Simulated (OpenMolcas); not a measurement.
# M06-2X/ANO-RCC-VDZP (DKH1) run of SiS (SMILES [Si-]#[S+])

Aim: the vertical ionisation energy of SiS at M06-2X/ANO-RCC-VDZP (DKH1), from 2 runs. 

Program for the calculation: OpenMolcas 26.06.

**Experimental background.**

From NIST CCCBDB, for the gas: dipole moment 1.73 D.

The results are compared with them further down.

## Step 1: The molecule

SiS has 2 atoms, charge 0, and is taken as a singlet. As SMILES, `[Si-]#[S+]`. Geometry: the measured bond length.

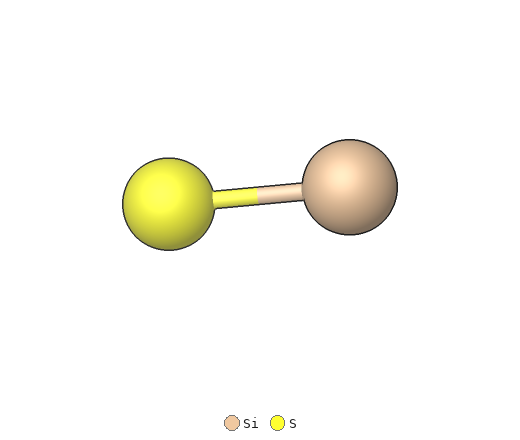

Viewed from a chosen angle; silicon light orange, sulfur yellow.

## Step 2: Energy and gradient at M06-2X/ANO-RCC-VDZP (DKH1)

geom.xyz

```xyz
2

Si     0.000000     0.000000     0.000000
S      0.000000     0.000000     1.929321
```

job.input

```
&GATEWAY
Coord = geom.xyz
Basis = ANO-RCC-VDZP
Group = NoSym
&SEWARD
Relativistic = R01O00
Expert
&SCF
KSDFT = M062X
PrOrbitals = 0
&ALASKA
```

Launch:

```console
export MOLCAS_MEM=1860
pymolcas job.input > job.log
```

Log:

```text
--- Start Module: gateway ---
[...]
--- Stop Module: gateway /rc=_RC_ALL_IS_WELL_ ---
[...]
 ###    WARNING:  EXPERT option is ON!                                       ###
 ###############################################################################
               SEWARD will generate:
[...]
      Basis functions           36
[...]
--- Start Module: scf ---
[...]
       Convergence after  10 Iterations
[...]
::    Total KS-DFT energy                            -689.6979764669
[...]
      Total spin, S                                     0.0000000000
[...]
      Total electronic charge=   30.000000
      Total            charge=   -0.000000
[...]
      Dipole Moment (debye):
      Origin of the operator (angstrom)=    0.0000    0.0000    1.0289
                   X=  3.3757E-13               Y=  1.3128E-12               Z= -1.9186E+00           Total=  1.9186E+00
      Quadrupole Moment (debye*angstrom):
[...]
--- Stop Module: scf /rc=_RC_ALL_IS_WELL_ ---
[...]
--- Start Module: alaska ---
[...]
 *              Molecular gradients               *
 **************************************************
  Irreducible representation: a
 ------------------------------------------------------------------------------------------
                              X                       Y                       Z
 ------------------------------------------------------------------------------------------
  SI1              -1.12141134552583E-14    2.17877307502468E-14    5.26131988078404E-03
  S2                1.12134629339548E-14   -2.17883812715502E-14   -5.26131988079115E-03
 ------------------------------------------------------------------------------------------
--- Stop Module: alaska /rc=_RC_ALL_IS_WELL_ ---
[...]
```

Wall time 6.6 s (1 thread of Arm Neoverse V1, shared host); peak memory 0.38 GiB.

## Step 3: The doublet cation, same level

geom.xyz is that of step 2.

job.inp

```
>>> EXPORT MOLCAS_PRINT=2

&GATEWAY
 Coord
 geom.xyz
 Basis
 ANO-RCC-VDZP
 Group
 NoSym

&SEWARD
 Relativistic
 R01O00
 Expert

&SCF
 UHF
 Charge
 1
 Spin
 2
 KSDFT
 M062X
 PrOrbitals
 0

&ALASKA
```

Launch:

```console
export MOLCAS_MEM=1860
pymolcas job.inp > job.log
```

Log:

```text
--- Start Module: gateway ---
[...]
--- Stop Module: gateway /rc=_RC_ALL_IS_WELL_ ---
[...]
 ###    WARNING:  EXPERT option is ON!                                       ###
 ###############################################################################
               SEWARD will generate:
[...]
      Basis functions           36
[...]
--- Start Module: scf ---
[...]
       Convergence after  18 Iterations
[...]
::    Total KS-DFT energy                            -689.3122272218
[...]
      Total spin, S                                     0.5051791947
[...]
      Total electronic charge=   29.000000
      Total            charge=    1.000000
[...]
      Dipole Moment (debye):
      Origin of the operator (angstrom)=    0.0000    0.0000    1.0289
                   X=  2.6351E-13               Y=  2.6396E-12               Z= -3.8716E+00           Total=  3.8716E+00
      Center of Charge (angstrom)
[...]
--- Stop Module: scf /rc=_RC_ALL_IS_WELL_ ---
[...]
--- Start Module: alaska ---
[...]
 *              Molecular gradients               *
 **************************************************
  Irreducible representation: a
 ------------------------------------------------------------------------------------------
                              X                       Y                       Z
 ------------------------------------------------------------------------------------------
  SI1              -1.00009946850588E-14   -1.34895416616374E-14   -7.01297855671719E-02
  S2                1.00015943843855E-14    1.34877664923383E-14    7.01297855671719E-02
 ------------------------------------------------------------------------------------------
--- Stop Module: alaska /rc=_RC_ALL_IS_WELL_ ---
[...]
```

Wall time 8.7 s (1 thread of Arm Neoverse V1, shared host); peak memory 0.38 GiB.

## Step 4: What came out

At M06-2X/ANO-RCC-VDZP (DKH1):

| quantity | value |
| --- | --- |
| singlet SiS: total energy | -689.69798 Eh |
| singlet SiS: dipole moment | 1.92 D |
| singlet SiS: HOMO energy | -9.05 eV |
| singlet SiS: LUMO energy | -1.43 eV |
| singlet SiS: HOMO–LUMO gap | 7.61 eV |
| singlet SiS: largest force on an atom | 0.271 eV/Å |
| doublet cation: total energy | -689.31223 Eh |
| doublet cation: HOMO energy (highest over α and β) | -16.10 eV |
| doublet cation: LUMO energy (lowest over α and β) | -11.81 eV |
| doublet cation: ⟨S²⟩ | 0.760 |
| vertical ionisation energy (to the doublet cation) | 10.497 eV |

What this shows: This program's gradients are faulty for this kind of reference, so any forces in the log (doublet cation) can't be trusted; the energy can. The vertical ionisation energy comes to 10.50 eV (1013 kJ/mol). The largest force (singlet SiS) is 0.27 eV/Å: the shape isn't a stationary point for this species at this level. −ε(HOMO) before ionisation, 9.05 eV, is 1.45 eV below this ionisation energy. At M06-2X/ANO-RCC-VDZP: Experiment gives 1.73 D for the dipole moment (NIST CCCBDB), so the computed value is 0.19 D (11 %) too high.
